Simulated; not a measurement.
# C2H5BS: a spread of methods and bases

Aim: run C2H5BS under a spread of inputs, and see what each costs and gives.

Computed with an electronic-structure code, Gaussian basis. Level: the settings change from run to run.

## Step 1: The molecule

The geometry comes from an earlier relaxation with PBE0-D4 in a triple-zeta def2 set; it is a stationary point, not always the lowest conformer.

SMILES `CB1CS1`, 9 atoms, charge 0, spin multiplicity 1.

Atoms are counted from 1 here; the program's logs count them from 0.

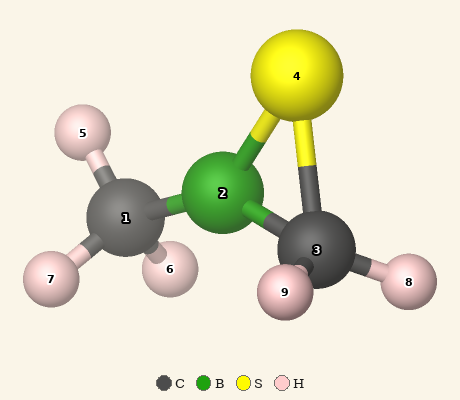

The geometry (carbon dark grey, boron green, sulfur yellow, hydrogen pink); atoms are numbered from 1 in the order of the file.

## Step 2: PBEsol/def2-SVPD

Set apart from the defaults: unrestricted orbitals, relativity set to none.

The input, in.yaml:

```yaml
crystal:
  periodic: [false, false, false]
  atoms:
    - {symbol: C, position_ang: [-0.366106, 1.115642, -0.793602]}
    - {symbol: B, position_ang: [-0.067366, -0.263892, -0.170528]}
    - {symbol: C, position_ang: [0.496552, -1.038283, 1.028381]}
    - {symbol: S, position_ang: [-0.175281, -1.992909, -0.423454]}
    - {symbol: H, position_ang: [-0.826441, 1.064380, -1.780352]}
    - {symbol: H, position_ang: [-1.022519, 1.686826, -0.128166]}
    - {symbol: H, position_ang: [0.560167, 1.695798, -0.866996]}
    - {symbol: H, position_ang: [-0.077958, -1.161677, 1.942707]}
    - {symbol: H, position_ang: [1.567452, -1.152084, 1.175009]}
basis:
  gaussian: {orbitals: def2-SVPD}
magnetization: {spin_polarized: true, initial_magnetization: 0}
hamiltonian: {xc: {name: PBEsol}, pseudopotentials: {relativity: none}}
output: {forces: true}
```

The run is started by

```console
$ dft run in.yaml --threads 2 --pin off --events-out ev --progress --plain --max-ram 4352MiB
```

What it wrote, cut to the lines that bear on the results:

```text
Functional definition: PBEsol
  name "PBEsol"
  cite "Perdew et al., Phys. Rev. Lett. 100, 136406 (2008) doi:10.1103/PhysRevLett.100.136406"
  cite "Perdew, Burke & Ernzerhof, Phys. Rev. Lett. 77, 3865 (1996) doi:10.1103/PhysRevLett.77.3865"
  parent pbesol
[...]
1087 factors; their error is unknown
[...]
mean field -13623.27036699 eV, -500.6459518025 hartree, gradient 1.6e-5 eV, S^2 0.000000; 0 other end points of the search recorded, 0 dependent functions left out
[...]
reference -13623.27042161 eV, -500.6459538096 hartree; 19, 19 occupied and 108, 108 virtual orbitals, 1087 factors
Total energy: -13623.27042161 eV, -500.6459538096 hartree
Atom 0 at    -0.366106     1.115642    -0.793602 Å, force     0.061973    -0.499136     0.126547 eV/Å
Atom 1 at    -0.067366    -0.263892    -0.170528 Å, force    -0.028039     0.398464    -0.055207 eV/Å
Atom 2 at     0.496552    -1.038283     1.028381 Å, force    -0.093226     0.139489    -0.197850 eV/Å
Atom 3 at    -0.175281    -1.992909    -0.423454 Å, force    -0.152282    -0.521160    -0.332902 eV/Å
Atom 4 at    -0.826441     1.064380    -1.780352 Å, force    -0.253590    -0.016247    -0.543531 eV/Å
Atom 5 at    -1.022519     1.686826    -0.128166 Å, force    -0.320606     0.304621     0.352133 eV/Å
Atom 6 at     0.560167     1.695798    -0.866996 Å, force     0.472827     0.309055    -0.018349 eV/Å
Atom 7 at    -0.077958    -1.161677     1.942707 Å, force    -0.331651    -0.060397     0.562343 eV/Å
Atom 8 at     1.567452    -1.152084     1.175009 Å, force     0.644593    -0.054689     0.106817 eV/Å
Dipole moment:     0.052000     0.291599     0.115067 e Å
```

It took 2.1 s on 2 threads of AMD EPYC 9B14, shared host.

Largest force 0.656 eV/Å, dipole 1.53 D, ⟨S²⟩ 0.000.

## Step 3: wB97X-V/cc-pVTZ-DK

Set apart from the defaults: the search for lower states set to full.

in.yaml: that of step 2 with these lines changed.

```diff
@@ -13,5 +13,5 @@
 basis:
-  gaussian: {orbitals: def2-SVPD}
-magnetization: {spin_polarized: true, initial_magnetization: 0}
-hamiltonian: {xc: {name: PBEsol}, pseudopotentials: {relativity: none}}
+  gaussian: {orbitals: cc-pVTZ-DK}
+hamiltonian: {xc: {name: wB97X-V}}
+scf: {lower_state_search: full}
 output: {forces: true}
```

The command is unchanged.

What it wrote, cut to the lines that bear on the results:

```text
Functional definition: wB97X-V
  name "wB97X-V"
  cite "Mardirossian & Head-Gordon, Phys. Chem. Chem. Phys. 16, 9904 (2014) doi:10.1039/C3CP54374A"
  cite "Becke, J. Chem. Phys. 107, 8554 (1997) doi:10.1063/1.475007"
  cite "Vydrov & Van Voorhis, J. Chem. Phys. 133, 244103 (2010) doi:10.1063/1.3521275"
[...]
      + integral(e_c_pw_opposite_spin*poly(b97_u_opposite, cos0, cos1)) + vv10(b, c)
1129 factors; their error is unknown
266 factors; integrals over basis functions are off by at most 9.7e-6 eV
[...]
mean field -13697.16460525 eV, -503.3615149713 hartree, gradient 2.8e-5 eV, S^2 0.000000; 0 other end points of the search recorded, 0 dependent functions left out
[...]
reference -13697.16460345 eV, -503.3615149051 hartree; 19, 19 occupied and 175, 175 virtual orbitals, 1129 factors
Total energy: -13697.16460345 eV, -503.3615149051 hartree
Relativity: scalar
Atom 0 at    -0.366106     1.115642    -0.793602 Å, force    -0.035702     0.199725    -0.074193 eV/Å
Atom 1 at    -0.067366    -0.263892    -0.170528 Å, force     0.002229    -0.027957     0.004332 eV/Å
Atom 2 at     0.496552    -1.038283     1.028381 Å, force     0.065753    -0.073876     0.140242 eV/Å
Atom 3 at    -0.175281    -1.992909    -0.423454 Å, force    -0.016013    -0.106350    -0.035654 eV/Å
Atom 4 at    -0.826441     1.064380    -1.780352 Å, force    -0.006297    -0.004717    -0.013620 eV/Å
Atom 5 at    -1.022519     1.686826    -0.128166 Å, force    -0.008675    -0.002824     0.004996 eV/Å
Atom 6 at     0.560167     1.695798    -0.866996 Å, force     0.009312    -0.002772    -0.003475 eV/Å
Atom 7 at    -0.077958    -1.161677     1.942707 Å, force    -0.001461     0.009398    -0.013083 eV/Å
Atom 8 at     1.567452    -1.152084     1.175009 Å, force    -0.009146     0.009374    -0.009545 eV/Å
Dipole moment:     0.054261     0.317573     0.120242 e Å
```

Wall time 7 s (2 threads of AMD EPYC 9B14, shared host); peak memory 0.55 GiB.

Largest force 0.216 eV/Å, dipole 1.65 D.

## Step 4: wB97/aug-cc-pVDZ

This run has charge +1, multiplicity 2, atoms shaken by 0.15 Å, density fitting with def2-universal-jkfit.

The input, in.yaml:

```yaml
crystal:
  periodic: [false, false, false]
  atoms:
    - {symbol: C, position_ang: [-0.476336, 1.176566, -0.910722]}
    - {symbol: B, position_ang: [0.131100, -0.120237, -0.194029]}
    - {symbol: C, position_ang: [0.805856, -1.143081, 1.032097]}
    - {symbol: S, position_ang: [-0.089649, -2.163248, -0.354874]}
    - {symbol: H, position_ang: [-0.699598, 1.102195, -2.038927]}
    - {symbol: H, position_ang: [-0.937958, 2.037524, -0.347743]}
    - {symbol: H, position_ang: [0.388305, 1.926506, -1.113928]}
    - {symbol: H, position_ang: [0.022023, -0.987894, 2.000936]}
    - {symbol: H, position_ang: [1.773795, -1.155570, 1.189472]}
basis:
  gaussian: {orbitals: aug-cc-pVDZ, fitting: {mean_field: def2-universal-jkfit}}
total_charge: 1
magnetization: {spin_polarized: true, initial_magnetization: 1}
hamiltonian: {xc: {name: wB97}}
output: {forces: true}
```

Same command.

What it wrote, cut to the lines that bear on the results:

```text
Functional definition: wB97
  name "wB97"
  cite "Chai & Head-Gordon, J. Chem. Phys. 128, 084106 (2008) doi:10.1063/1.2834918"
  cite "Becke, J. Chem. Phys. 107, 8554 (1997) doi:10.1063/1.475007"
[...]
  # The coefficients of nought are those of the uniform gas.
[...]
      + integral(e_c_pw_opposite_spin*poly(b97_u_opposite, 1, cos1, cos2, cos3, cos4))
443 factors; integrals over basis functions are off by at most 3.0e-1 eV
443 factors; integrals over basis functions are off by at most 2.9e-3 eV
[...]
mean field -13655.65162671 eV, -501.8359411484 hartree, gradient 3.0e-5 eV, S^2 0.756874; 2 other end points of the search recorded, 0 dependent functions left out
[...]
reference -13655.65160958 eV, -501.8359405188 hartree; 19, 18 occupied and 122, 123 virtual orbitals, 443 factors
Total energy: -13655.65160958 eV, -501.8359405188 hartree
Atom 0 at    -0.476336     1.176566    -0.910722 Å, force     2.689788     0.999083    -1.496635 eV/Å
Atom 1 at     0.131100    -0.120237    -0.194029 Å, force    -0.089521    -0.952026     1.927502 eV/Å
Atom 2 at     0.805856    -1.143081     1.032097 Å, force   -10.137741     3.328128    -2.462537 eV/Å
Atom 3 at    -0.089649    -2.163248    -0.354874 Å, force     1.217531     1.608764     1.327487 eV/Å
Atom 4 at    -0.699598     1.102195    -2.038927 Å, force    -0.779232    -0.390153     1.843566 eV/Å
Atom 5 at    -0.937958     2.037524    -0.347743 Å, force    -0.756315    -1.445394    -0.046996 eV/Å
Atom 6 at     0.388305     1.926506    -1.113928 Å, force     0.087602    -1.434161     0.540637 eV/Å
Atom 7 at     0.022023    -0.987894     2.000936 Å, force     2.205273    -0.755871    -2.583769 eV/Å
Atom 8 at     1.773795    -1.155570     1.189472 Å, force     5.562615    -0.958370     0.950745 eV/Å
Dipole moment:     0.133395     0.291779     0.134501 e Å
```

Wall time 11 s (2 threads of AMD EPYC 9B14, shared host); peak memory 0.4 GiB.

Largest force 10.951 eV/Å, ⟨S²⟩ 0.757.

## Step 5: B97/6-31G

Options: finite nuclei, a point charge of -1.00 e beside it.

The input, in.yaml:

```yaml
crystal:
  periodic: [false, false, false]
  atoms:
    - {symbol: C, position_ang: [-0.366106, 1.115642, -0.793602]}
    - {symbol: B, position_ang: [-0.067366, -0.263892, -0.170528]}
    - {symbol: C, position_ang: [0.496552, -1.038283, 1.028381]}
    - {symbol: S, position_ang: [-0.175281, -1.992909, -0.423454]}
    - {symbol: H, position_ang: [-0.826441, 1.064380, -1.780352]}
    - {symbol: H, position_ang: [-1.022519, 1.686826, -0.128166]}
    - {symbol: H, position_ang: [0.560167, 1.695798, -0.866996]}
    - {symbol: H, position_ang: [-0.077958, -1.161677, 1.942707]}
    - {symbol: H, position_ang: [1.567452, -1.152084, 1.175009]}
basis:
  gaussian: {orbitals: 6-31G, nuclear_model: gaussian, point_charges: [{charge: -1.00, position_ang: [5.350, 0.487, -0.848]}]}
hamiltonian: {xc: {name: B97}}
output: {forces: true}
```

Launched as before.

What it wrote, cut to the lines that bear on the results:

```text
Functional definition: B97
  name "B97"
  cite "Becke, J. Chem. Phys. 107, 8554 (1997) doi:10.1063/1.475007"
[...]
      + integral(e_c_pw_opposite_spin*poly(b97_u_opposite, cos0, cos1, cos2))
680 factors; integrals over basis functions are off by at most 2.0e-4 eV
[...]
mean field -13663.28948122 eV, -502.1166271246 hartree, gradient 1.8e-5 eV, S^2 0.000000; 0 other end points of the search recorded, 0 dependent functions left out
[...]
reference -13663.28949829 eV, -502.1166277518 hartree; 19, 19 occupied and 31, 31 virtual orbitals, 680 factors
Total energy: -13663.28949829 eV, -502.1166277518 hartree
Atom 0 at    -0.366106     1.115642    -0.793602 Å, force    -0.040278    -0.015469     0.048264 eV/Å
Atom 1 at    -0.067366    -0.263892    -0.170528 Å, force     0.264546     1.769480     0.177309 eV/Å
Atom 2 at     0.496552    -1.038283     1.028381 Å, force     0.691626     0.787172     1.528070 eV/Å
Atom 3 at    -0.175281    -1.992909    -0.423454 Å, force    -0.909994    -2.830353    -1.807104 eV/Å
Atom 4 at    -0.826441     1.064380    -1.780352 Å, force    -0.082929     0.006942    -0.198156 eV/Å
Atom 5 at    -1.022519     1.686826    -0.128166 Å, force    -0.161621     0.132201     0.118682 eV/Å
Atom 6 at     0.560167     1.695798    -0.866996 Å, force     0.210889     0.029902    -0.037525 eV/Å
Atom 7 at    -0.077958    -1.161677     1.942707 Å, force    -0.043072     0.015737     0.154839 eV/Å
Atom 8 at     1.567452    -1.152084     1.175009 Å, force     0.122553     0.091329    -0.009084 eV/Å
Dipole moment:     0.210643     0.441386     0.140634 e Å
```

Run time: 1.7 s. Hardware: 2 threads of AMD EPYC 9B14, shared host.

Largest force 3.479 eV/Å, dipole 2.44 D.

## Step 6: MP2/pcseg-2

This run has unrestricted orbitals, a point charge of -1.00 e beside it.

in.yaml: that of step 5 with these lines changed.

```diff
@@ -13,4 +13,5 @@
 basis:
-  gaussian: {orbitals: 6-31G, nuclear_model: gaussian, point_charges: [{charge: -1.00, position_ang: [5.350, 0.487, -0.848]}]}
-hamiltonian: {xc: {name: B97}}
-output: {forces: true}
+  gaussian: {orbitals: pcseg-2, point_charges: [{charge: -1.00, position_ang: [4.832, 0.205, 0.781]}]}
+magnetization: {spin_polarized: true, initial_magnetization: 0}
+hamiltonian: {xc: {name: HF}}
+correlation: {method: mp2}
```

The command is unchanged.

What it wrote:

```text
Functional definition: HF
  name "HF"
  cite "Fock, Z. Phys. 61, 126 (1930) doi:10.1007/BF01340294"
  parent pbe
  exchange = exact_x
  correlation = 0
1153 factors; integrals over basis functions are off by at most 1.0e-3 eV
mean field evaluation 1: about -13628.0332 eV, gradient 2.1e1 eV
mean field evaluation 2: about -13628.0532 eV, gradient 2.1e1 eV
mean field evaluation 4: about -13630.5762 eV, gradient 2.5e0 eV
mean field evaluation 8: about -13630.6221 eV, gradient 3.8e-4 eV
mean field -13630.62207235 eV, -500.9161219914 hartree, gradient 2.4e-6 eV, S^2 0.000000; 0 other end points of the search recorded, 0 dependent functions left out
8 core orbitals not correlated: weight in the atoms' cores, before any rotation towards them, 1.000 or more for the frozen orbitals, at most 0.000 for the correlated occupied ones
reference -13630.62207235 eV, -500.9161219914 hartree; 11, 11 occupied and 175, 175 virtual orbitals, 1153 factors
second order -16.35280842 eV of doubles, -0.00000000 eV of singles
Total energy: -13646.97488077 eV, -501.5170766164 hartree
```

It took 2.8 s on 2 threads of AMD EPYC 9B14, shared host; peak memory 0.44 GiB.

⟨S²⟩ 0.000.

(Part 1 of 2 ends here.)
